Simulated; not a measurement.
**Molecular dynamics, with input and output: Si$_{6}$HO$_{12}$ (part 1 of 2)**

Si$_{6}$HO$_{12}$ (defect cell, 19 atoms in the cell), computed with DFT LDA, scalar-relativistic, plane waves, PAW, PAW set soft_1, spin-polarised.

The structure derives from an entry of the Crystallography Open Database. It belongs to a series of runs on one base structure; here: dynamics from the last frame of the run before.

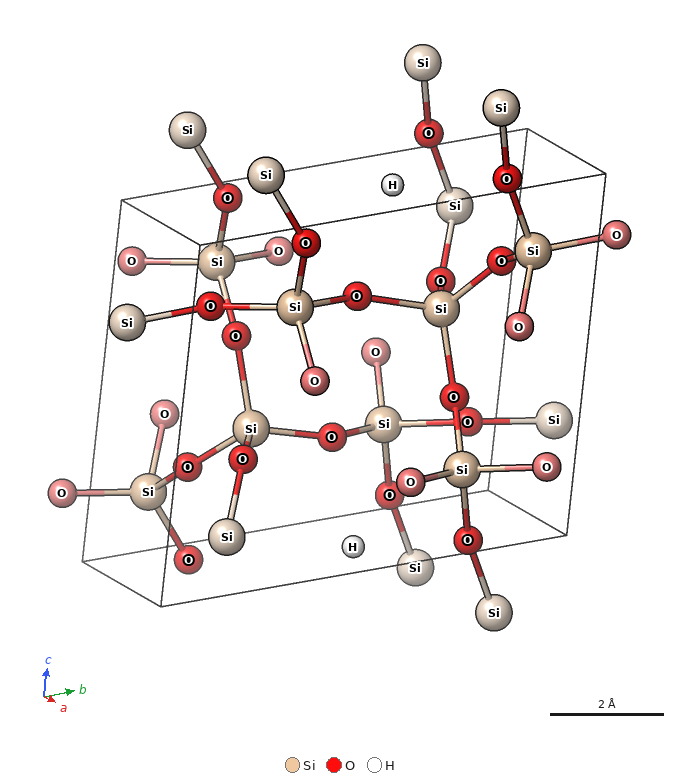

Figure 1. The input geometry (ball-and-stick view of the reduced cell, seen slightly off an axis; neighbours outside the cell are drawn fainter). An atom can appear more than once, as a periodic image.

### Input
```yaml
crystal:
  lattice:
    - [-2.46855, 5.38025, 4.40795]
    - [2.46855, -5.38025, 4.40795]
    - [2.46855, 5.38025, -4.40795]
  atoms:
    - { symbol: Si, position: [0.75549536, 0.75284449, 0.0423614] }
    - { symbol: Si, position: [0.22827499, 0.2272735, -0.03599607] }
    - { symbol: Si, position: [0.19461574, 0.77787259, 0.92336902] }
    - { symbol: Si, position: [0.63856349, 0.71979516, 0.41981372] }
    - { symbol: Si, position: [0.81979654, 0.22317148, 0.09669069] }
    - { symbol: Si, position: [0.3681008, 0.29233632, 0.58154757] }
    - { symbol: O, position: [0.35004322, 1.00386883, 0.22728968] }
    - { symbol: O, position: [0.7317434, 0.49432452, 0.32343253] }
    - { symbol: O, position: [0.66285504, -0.01425333, 0.77134971] }
    - { symbol: O, position: [0.25386151, 0.47740171, 0.64061465] }
    - { symbol: O, position: [0.97086939, 0.72546427, 0.96396209] }
    - { symbol: O, position: [0.72190682, 0.83731847, 0.30786408] }
    - { symbol: O, position: [0.76707531, 0.07419987, 0.18068819] }
    - { symbol: O, position: [0.60021242, 0.46557187, 0.7281164] }
    - { symbol: O, position: [0.03802937, 0.30852917, 0.05341656] }
    - { symbol: O, position: [0.27054822, 0.17877235, 0.70858456] }
    - { symbol: O, position: [0.20344257, 0.91935242, 0.84308335] }
    - { symbol: O, position: [0.39511305, 0.5392705, 0.27015459] }
    - { symbol: H, position: [0.97876449, 0.21507519, 0.68121144], spin: 1.0 }
magnetization:
  spin_polarized: true
basis:
  ecutwfc: 420.0
kpoints:
  mp_grid: { grid: [1, 2, 2] }
hamiltonian:
  xc: lda
  pseudopotentials: { kind: paw, paw: { folder: soft_1 } }
scf:
  occupations: { method: fermi_dirac, width: 0.02 }
  lower_state_search: "off"
md:
  timestep: 0.75
  n_steps: 260
  ensemble: nvt_langevin
  temperature: 840.0
  initial_velocities: maxwell_boltzmann
  seed: 315879
  friction: 0.005
```

Hardware: 1 thread of Arm Neoverse V1, 24 GiB of memory available, shared host.

Run as:
```bash
dft run input.yaml --threads 1 --pin off --max-ram 3072MiB --backend cpu --events-out ev --progress --plain --runs-dir out
```

### What the program printed
```
Warning: md: disabling space-group detection — thermal motion breaks the input geometry's symmetry, so no spatial operation reduces the k-mesh or symmetrises the density; time reversal is kept, so that k and −k are solved as one point where they differ and the mesh holds both, and exact exchange and, on two spinor components, a DFT+U term hold to it where the run has them: on two components no moment then forms, and a state that bears one, which a typed moment (crystal.atoms[].spin; refused beside efield: under a hybrid functional) reaches, can lie lower, under hf by electronvolts; crystal.symmetry.detect: false (a key that needs symmetry detection or time reversal refuses this as the deck is read) with time_reversal: false beside it drops time reversal too
Warning: [file] the record states the generating functional pbe (its physics header spells it `PBE`), which answers neither for hamiltonian.xc's functional nor for the lda family's — results may be inconsistent (PPs are generated against a specific XC)
Warning: [file] the record states the generating functional pbe (its physics header spells it `PBE`), which answers neither for hamiltonian.xc's functional nor for the lda family's — results may be inconsistent (PPs are generated against a specific XC)
Warning: [file] the record states the generating functional pbe (its physics header spells it `PBE`), which answers neither for hamiltonian.xc's functional nor for the lda family's — results may be inconsistent (PPs are generated against a specific XC)
Engine: dft, aarch64-unknown-linux-gnu
Pseudopotentials: kind: paw
Pseudopotential: Si, paw, valence charge 4, recommended cutoff 420 eV (normal), [file]
Pseudopotential: O, paw, valence charge 6, recommended cutoff 420 eV (normal), [file]
Pseudopotential: H, paw, valence charge 1, recommended cutoff 420 eV (normal), [file]
Functional definition: SPW92
  exchange = slater_x
  correlation = pw_c
Crystal: 19 atoms, lattice volume = 234.175 Å³
Basis set: ecut = 420 eV, 4583 PW (Γ)
Bands: 68, of which v1, the nominal top of the filled ones, is band 49 counted from 1 (48 counted from 0)
Symmetry: 1 space group operations
k-points: 4
Non-local potential: Si, projectors of the file, l = 0: 2, l = 1: 2, l = 2: 1
Non-local potential: O, projectors of the file, l = 0: 2, l = 1: 2, l = 2: 1
Non-local potential: H, projectors of the file, l = 0: 2, l = 1: 1
PAW form: soft (Blöchl's): semilocal exchange-correlation on the pseudo side does not see the compensation charge
PAW frozen core: Si, regenerated for the run's functional, and the local potential with it (the file was generated under x = pbe(κ = 0.804, μ = 0.2195149727645171), c = pbe(β = 0.06672455060314922))
PAW frozen core: O, regenerated for the run's functional, and the local potential with it (the file was generated under x = pbe(κ = 0.804, μ = 0.2195149727645171), c = pbe(β = 0.06672455060314922))
PAW one-centre angular grid: Si, 110 points (default); XC on 64 Gauss nodes
PAW one-centre angular grid: O, 110 points (default); XC on 64 Gauss nodes
PAW one-centre angular grid: H, 110 points (default); XC on 64 Gauss nodes
Starting moments: Σ|m| = 1 μB on 1 of 19 sites
Initial wavefunctions: pseudopotential atomic-orbital guess
Functional: x = slater, c = lda
SCF iter   1: F=—  HF=-10357.107469 eV  |F-HF|=—  |Δ(HF+E_count)|=         —  Δρ=6.24e-2 (↑6.24e-2 ↓6.09e-2)  dr2=3.20e1  dr2_m=1.16e-2  M=1.000 μB ∫|m|=1.003 μB  β_m=1.00  ethr=3.10e-3  ⟨swp⟩=6.5  Hψ=2561  notcnv=0  defer=31
preconditioner: auto → Resta (q_TF=auto, 2.356 Å⁻¹)  ε∞=2.9  [insulator: Δε(μ)=2.041 eV  Ē_g=17.557 eV  σ=0.020 eV  W_gap=1.00  n_scr=50 (ndim 8)  ℏωp=23.9 eV  f_vac=0.011  D(μ)=0.00/eV (n_scr^D=0)  ε∞_Penn≈2.9]
spin=Collinear: Resta preconditioning applied to the charge; magnetization (m = ρ↑ − ρ↓) channel mixes plain (no charge-response kernel on spin).
SCF iter   2: F=—  HF=-10349.547665 eV  |F-HF|=—  |Δ(HF+E_count)|=    7.56e0  Δρ=2.81e-2 (↑2.81e-2 ↓2.77e-2)  dr2=6.76e0  dr2_m=3.24e-3  M=1.000 μB ∫|m|=1.009 μB  β_m=1.00  ethr=3.10e-3  ⟨swp⟩=3.0  Hψ=1092  notcnv=0  defer=116
SCF iter   3: F=—  HF=-10347.870109 eV  |F-HF|=—  |Δ(HF+E_count)|=    1.68e0  Δρ=1.47e-2 (↑1.46e-2 ↓1.47e-2)  dr2=9.00e-1  dr2_m=1.28e-3  M=1.000 μB ∫|m|=1.015 μB  β_m=1.00  ethr=3.10e-3  ⟨swp⟩=3.0  Hψ=947  notcnv=0  defer=109
SCF iter   4: F=—  HF=-10347.636667 eV  |F-HF|=—  |Δ(HF+E_count)|=   2.33e-1  Δρ=1.60e-3 (↑1.60e-3 ↓1.54e-3)  dr2=2.66e-2  dr2_m=7.51e-5  M=1.000 μB ∫|m|=1.014 μB  β_m=1.00  ethr=9.28e-4  ⟨swp⟩=3.2  Hψ=973  notcnv=0  defer=109
SCF iter   5: F=—  HF=-10347.636549 eV  |F-HF|=—  |Δ(HF+E_count)|=   1.19e-4  Δρ=1.13e-3 (↑1.13e-3 ↓1.11e-3)  dr2=8.33e-3  dr2_m=1.63e-5  M=1.000 μB ∫|m|=1.015 μB  β_m=0.30  ethr=2.74e-5  ⟨swp⟩=2.9  Hψ=813  notcnv=0  defer=109
Mixer restart at iter 5: flushing history
spin-set hold released at iteration 5 (site moments contracting): the magnetisation degrees of freedom join the quasi-Newton model from the next iteration; the mixer history was flushed
SCF iter   6: F=—  HF=-10347.637443 eV  |F-HF|=—  |Δ(HF+E_count)|=   8.95e-4  Δρ=8.33e-4 (↑8.33e-4 ↓8.15e-4)  dr2=4.86e-3  dr2_m=9.49e-6  M=1.000 μB ∫|m|=1.015 μB  β_m=0.65  ethr=8.58e-6  ⟨swp⟩=1.0  Hψ=435  notcnv=0  defer=109
SCF iter   7: F=—  HF=-10347.639347 eV  |F-HF|=—  |Δ(HF+E_count)|=   1.90e-3  Δρ=1.64e-4 (↑1.59e-4 ↓1.64e-4)  dr2=2.06e-4  dr2_m=7.20e-7  M=1.000 μB ∫|m|=1.016 μB  β_m=0.67  ethr=5.01e-6  ⟨swp⟩=2.5  Hψ=724  notcnv=0  defer=109
SCF iter   8: F=—  HF=-10347.639357 eV  |F-HF|=—  |Δ(HF+E_count)|=   1.02e-5  Δρ=6.57e-5 (↑6.26e-5 ↓6.57e-5)  dr2=3.98e-5  dr2_m=1.94e-7  M=1.000 μB ∫|m|=1.016 μB  β_m=0.70  ethr=2.12e-7  ⟨swp⟩=2.0  Hψ=807  notcnv=0  defer=109
SCF iter   9: F=—  HF=-10347.639491 eV  |F-HF|=—  |Δ(HF+E_count)|=   1.34e-4  Δρ=1.81e-5 (↑1.81e-5 ↓1.74e-5)  dr2=3.38e-6  dr2_m=1.38e-8  M=1.000 μB ∫|m|=1.016 μB  β_m=0.77  ethr=4.10e-8  ⟨swp⟩=2.5  Hψ=848  notcnv=0  defer=109
SCF iter  10: F=—  HF=-10347.639492 eV  |F-HF|=—  |Δ(HF+E_count)|=   6.03e-7  Δρ=1.15e-5 (↑1.07e-5 ↓1.15e-5)  dr2=8.56e-7  dr2_m=1.72e-9  M=1.000 μB ∫|m|=1.016 μB  β_m=0.67  ethr=3.48e-9  ⟨swp⟩=2.0  Hψ=806  notcnv=0  defer=109
SCF iter  11: F=-10347.639491 eV  HF=-10347.639491 eV  |F-HF|=1.37e-8  |Δ(HF+E_count)|=   1.27e-7  Δρ=2.19e-6 (↑2.06e-6 ↓2.19e-6)  dr2=4.24e-8  dr2_m=5.48e-10  M=1.000 μB ∫|m|=1.016 μB  ethr=1.03e-10  ⟨swp⟩=3.2  Hψ=2098  notcnv=0
SCF 1 converged in 11 iterations: F = -10347.639491 eV  dr2 = 4.24e-8
  greatest PAW one-centre occupation: 0.864 electrons in one spin orbital (limit 2), on the O atom at site 11 (counted from 0), in its partial waves of l = 0
md step     0: t =     0.00 fs  T =   795.8 K  F+E_penalty+E_count = -10347.63949140 eV  E_kin = 1.954411 eV  (11 SCF iters)
Initial density: handed on by an earlier stage of this run
Starting moments: Σ|m| = 1 μB on 1 of 19 sites; this step starts from the density that it was given
Initial wavefunctions: those handed on with the density
iter 1 solved again at ethr=6.71e-6 eV; its pass at ethr=3.10e-3 eV (dr2=6.51e-3 eV) is discarded
SCF iter   1: F=—  HF=-10347.700962 eV  |F-HF|=—  |Δ(HF+E_count)|=         —  Δρ=9.93e-4 (↑9.93e-4 ↓9.74e-4)  dr2=7.08e-3  dr2_m=3.10e-5  M=1.000 μB ∫|m|=1.016 μB  β_m=0.30  ethr=6.71e-6  ⟨swp⟩=4.8  Hψ=2640  notcnv=0
preconditioner: auto → Resta (q_TF=auto, 2.356 Å⁻¹)  ε∞=3.2  [insulator: Δε(μ)=1.884 eV  Ē_g=16.264 eV  σ=0.020 eV  W_gap=1.00  n_scr=50 (ndim 8)  ℏωp=23.9 eV  f_vac=0.090  D(μ)=0.00/eV (n_scr^D=0)  ε∞_Penn≈3.2]
spin=Collinear: Resta preconditioning applied to the charge; magnetization (m = ρ↑ − ρ↓) channel mixes plain (no charge-response kernel on spin).
SCF iter   2: F=—  HF=-10347.699306 eV  |F-HF|=—  |Δ(HF+E_count)|=   1.66e-3  Δρ=6.31e-4 (↑6.31e-4 ↓6.18e-4)  dr2=3.07e-3  dr2_m=1.71e-5  M=1.000 μB ∫|m|=1.016 μB  β_m=0.56  ethr=6.71e-6  ⟨swp⟩=1.0  Hψ=544  notcnv=0
SCF iter   3: F=—  HF=-10347.698111 eV  |F-HF|=—  |Δ(HF+E_count)|=   1.20e-3  Δρ=1.45e-4 (↑1.43e-4 ↓1.45e-4)  dr2=1.46e-4  dr2_m=1.24e-6  M=1.000 μB ∫|m|=1.016 μB  β_m=0.55  ethr=3.16e-6  ⟨swp⟩=2.2  Hψ=822  notcnv=0
SCF iter   4: F=—  HF=-10347.698085 eV  |F-HF|=—  |Δ(HF+E_count)|=   2.61e-5  Δρ=4.61e-5 (↑4.38e-5 ↓4.61e-5)  dr2=2.32e-5  dr2_m=2.13e-7  M=1.000 μB ∫|m|=1.016 μB  β_m=0.77  ethr=1.50e-7  ⟨swp⟩=2.1  Hψ=825  notcnv=0
SCF iter   5: F=—  HF=-10347.698207 eV  |F-HF|=—  |Δ(HF+E_count)|=   1.22e-4  Δρ=1.16e-5 (↑1.12e-5 ↓1.16e-5)  dr2=1.29e-6  dr2_m=2.69e-9  M=1.000 μB ∫|m|=1.016 μB  β_m=0.81  ethr=2.39e-8  ⟨swp⟩=2.2  Hψ=857  notcnv=0
SCF iter   6: F=—  HF=-10347.698207 eV  |F-HF|=—  |Δ(HF+E_count)|=   4.15e-9  Δρ=8.54e-6 (↑8.30e-6 ↓8.54e-6)  dr2=5.03e-7  dr2_m=5.23e-10  M=1.000 μB ∫|m|=1.016 μB  β_m=0.72  ethr=1.33e-9  ⟨swp⟩=2.0  Hψ=865  notcnv=0
[...]
  greatest PAW one-centre occupation: 0.863 electrons in one spin orbital (limit 2), on the O atom at site 11 (counted from 0), in its partial waves of l = 0
md step     1: t =     0.75 fs  T =   808.9 K  F+E_penalty+E_count = -10347.69820658 eV  E_kin = 1.986640 eV  (7 SCF iters)
[... from here on the SCF iterations and repeated set-up lines of each step are left out, up to the last step ...]
md step     2: t =     1.50 fs  T =   812.7 K  F+E_penalty+E_count = -10347.75602673 eV  E_kin = 1.996060 eV  (7 SCF iters)
md step     3: t =     2.25 fs  T =   841.4 K  F+E_penalty+E_count = -10347.80361071 eV  E_kin = 2.066548 eV  (7 SCF iters)
md step     4: t =     3.00 fs  T =   852.4 K  F+E_penalty+E_count = -10347.83886952 eV  E_kin = 2.093423 eV  (7 SCF iters)
md step     5: t =     3.75 fs  T =   861.3 K  F+E_penalty+E_count = -10347.86023613 eV  E_kin = 2.115242 eV  (7 SCF iters)
md step     6: t =     4.50 fs  T =   850.7 K  F+E_penalty+E_count = -10347.86470630 eV  E_kin = 2.089290 eV  (7 SCF iters)
md step     7: t =     5.25 fs  T =   873.0 K  F+E_penalty+E_count = -10347.85483664 eV  E_kin = 2.144021 eV  (7 SCF iters)
md step     8: t =     6.00 fs  T =   867.9 K  F+E_penalty+E_count = -10347.83488519 eV  E_kin = 2.131457 eV  (7 SCF iters)
md step     9: t =     6.75 fs  T =   877.8 K  F+E_penalty+E_count = -10347.80674333 eV  E_kin = 2.155814 eV  (7 SCF iters)
md step    10: t =     7.50 fs  T =   875.3 K  F+E_penalty+E_count = -10347.77197684 eV  E_kin = 2.149699 eV  (7 SCF iters)
md step    11: t =     8.25 fs  T =   861.2 K  F+E_penalty+E_count = -10347.73615460 eV  E_kin = 2.115097 eV  (7 SCF iters)
md step    12: t =     9.00 fs  T =   864.8 K  F+E_penalty+E_count = -10347.70258048 eV  E_kin = 2.123933 eV  (7 SCF iters)
md step    13: t =     9.75 fs  T =   868.0 K  F+E_penalty+E_count = -10347.67256994 eV  E_kin = 2.131689 eV  (7 SCF iters)
md step    14: t =    10.50 fs  T =   836.2 K  F+E_penalty+E_count = -10347.64926953 eV  E_kin = 2.053762 eV  (7 SCF iters)
md step    15: t =    11.25 fs  T =   832.0 K  F+E_penalty+E_count = -10347.63615453 eV  E_kin = 2.043350 eV  (7 SCF iters)
md step    16: t =    12.00 fs  T =   843.1 K  F+E_penalty+E_count = -10347.63330596 eV  E_kin = 2.070547 eV  (7 SCF iters)
md step    17: t =    12.75 fs  T =   860.3 K  F+E_penalty+E_count = -10347.63512015 eV  E_kin = 2.112737 eV  (7 SCF iters)
md step    18: t =    13.50 fs  T =   819.7 K  F+E_penalty+E_count = -10347.63608039 eV  E_kin = 2.013056 eV  (7 SCF iters)
md step    19: t =    14.25 fs  T =   826.8 K  F+E_penalty+E_count = -10347.63680752 eV  E_kin = 2.030661 eV  (7 SCF iters)
md step    20: t =    15.00 fs  T =   827.7 K  F+E_penalty+E_count = -10347.63532173 eV  E_kin = 2.032707 eV  (7 SCF iters)
md step    21: t =    15.75 fs  T =   826.5 K  F+E_penalty+E_count = -10347.62814713 eV  E_kin = 2.029855 eV  (7 SCF iters)
md step    22: t =    16.50 fs  T =   805.9 K  F+E_penalty+E_count = -10347.61618856 eV  E_kin = 1.979237 eV  (7 SCF iters)
md step    23: t =    17.25 fs  T =   784.2 K  F+E_penalty+E_count = -10347.59588950 eV  E_kin = 1.925926 eV  (7 SCF iters)
md step    24: t =    18.00 fs  T =   769.1 K  F+E_penalty+E_count = -10347.56564903 eV  E_kin = 1.888854 eV  (7 SCF iters)
md step    25: t =    18.75 fs  T =   739.9 K  F+E_penalty+E_count = -10347.53143968 eV  E_kin = 1.817123 eV  (7 SCF iters)
md step    26: t =    19.50 fs  T =   734.2 K  F+E_penalty+E_count = -10347.49507822 eV  E_kin = 1.803266 eV  (7 SCF iters)
md step    27: t =    20.25 fs  T =   709.6 K  F+E_penalty+E_count = -10347.45989756 eV  E_kin = 1.742736 eV  (7 SCF iters)
md step    28: t =    21.00 fs  T =   713.6 K  F+E_penalty+E_count = -10347.43152601 eV  E_kin = 1.752563 eV  (7 SCF iters)
md step    29: t =    21.75 fs  T =   708.4 K  F+E_penalty+E_count = -10347.41142570 eV  E_kin = 1.739788 eV  (7 SCF iters)
md step    30: t =    22.50 fs  T =   744.5 K  F+E_penalty+E_count = -10347.39792488 eV  E_kin = 1.828484 eV  (7 SCF iters)
md step    31: t =    23.25 fs  T =   739.9 K  F+E_penalty+E_count = -10347.39049037 eV  E_kin = 1.817178 eV  (7 SCF iters)
md step    32: t =    24.00 fs  T =   736.2 K  F+E_penalty+E_count = -10347.38906571 eV  E_kin = 1.807950 eV  (7 SCF iters)
md step    33: t =    24.75 fs  T =   758.6 K  F+E_penalty+E_count = -10347.39703187 eV  E_kin = 1.863039 eV  (7 SCF iters)
md step    34: t =    25.50 fs  T =   767.0 K  F+E_penalty+E_count = -10347.41467027 eV  E_kin = 1.883643 eV  (7 SCF iters)
md step    35: t =    26.25 fs  T =   777.5 K  F+E_penalty+E_count = -10347.43568652 eV  E_kin = 1.909432 eV  (7 SCF iters)
md step    36: t =    27.00 fs  T =   781.3 K  F+E_penalty+E_count = -10347.45862443 eV  E_kin = 1.918770 eV  (7 SCF iters)
md step    37: t =    27.75 fs  T =   785.6 K  F+E_penalty+E_count = -10347.48298159 eV  E_kin = 1.929327 eV  (7 SCF iters)
md step    38: t =    28.50 fs  T =   790.0 K  F+E_penalty+E_count = -10347.50729562 eV  E_kin = 1.940313 eV  (7 SCF iters)
md step    39: t =    29.25 fs  T =   792.9 K  F+E_penalty+E_count = -10347.53428194 eV  E_kin = 1.947328 eV  (7 SCF iters)
md step    40: t =    30.00 fs  T =   787.2 K  F+E_penalty+E_count = -10347.56423024 eV  E_kin = 1.933314 eV  (7 SCF iters)
md step    41: t =    30.75 fs  T =   799.3 K  F+E_penalty+E_count = -10347.59095677 eV  E_kin = 1.963039 eV  (7 SCF iters)
md step    42: t =    31.50 fs  T =   775.7 K  F+E_penalty+E_count = -10347.61198503 eV  E_kin = 1.905184 eV  (7 SCF iters)
md step    43: t =    32.25 fs  T =   772.4 K  F+E_penalty+E_count = -10347.62679372 eV  E_kin = 1.897001 eV  (7 SCF iters)
md step    44: t =    33.00 fs  T =   785.2 K  F+E_penalty+E_count = -10347.63784742 eV  E_kin = 1.928453 eV  (7 SCF iters)
md step    45: t =    33.75 fs  T =   795.7 K  F+E_penalty+E_count = -10347.64825417 eV  E_kin = 1.954221 eV  (7 SCF iters)
md step    46: t =    34.50 fs  T =   801.4 K  F+E_penalty+E_count = -10347.65696308 eV  E_kin = 1.968265 eV  (7 SCF iters)
md step    47: t =    35.25 fs  T =   791.1 K  F+E_penalty+E_count = -10347.66496681 eV  E_kin = 1.942990 eV  (7 SCF iters)
md step    48: t =    36.00 fs  T =   815.9 K  F+E_penalty+E_count = -10347.66807446 eV  E_kin = 2.003917 eV  (7 SCF iters)
md step    49: t =    36.75 fs  T =   799.4 K  F+E_penalty+E_count = -10347.66781317 eV  E_kin = 1.963352 eV  (7 SCF iters)
md step    50: t =    37.50 fs  T =   801.6 K  F+E_penalty+E_count = -10347.66747222 eV  E_kin = 1.968566 eV  (7 SCF iters)
md step    51: t =    38.25 fs  T =   779.3 K  F+E_penalty+E_count = -10347.66558715 eV  E_kin = 1.913816 eV  (7 SCF iters)
md step    52: t =    39.00 fs  T =   780.8 K  F+E_penalty+E_count = -10347.66242810 eV  E_kin = 1.917686 eV  (7 SCF iters)
```

Cost: the LDA dynamics run behind this (19 atoms in its input) took 26 min of wall time on one thread of Arm Neoverse V1. The machine was shared with other jobs. The program was a development build.
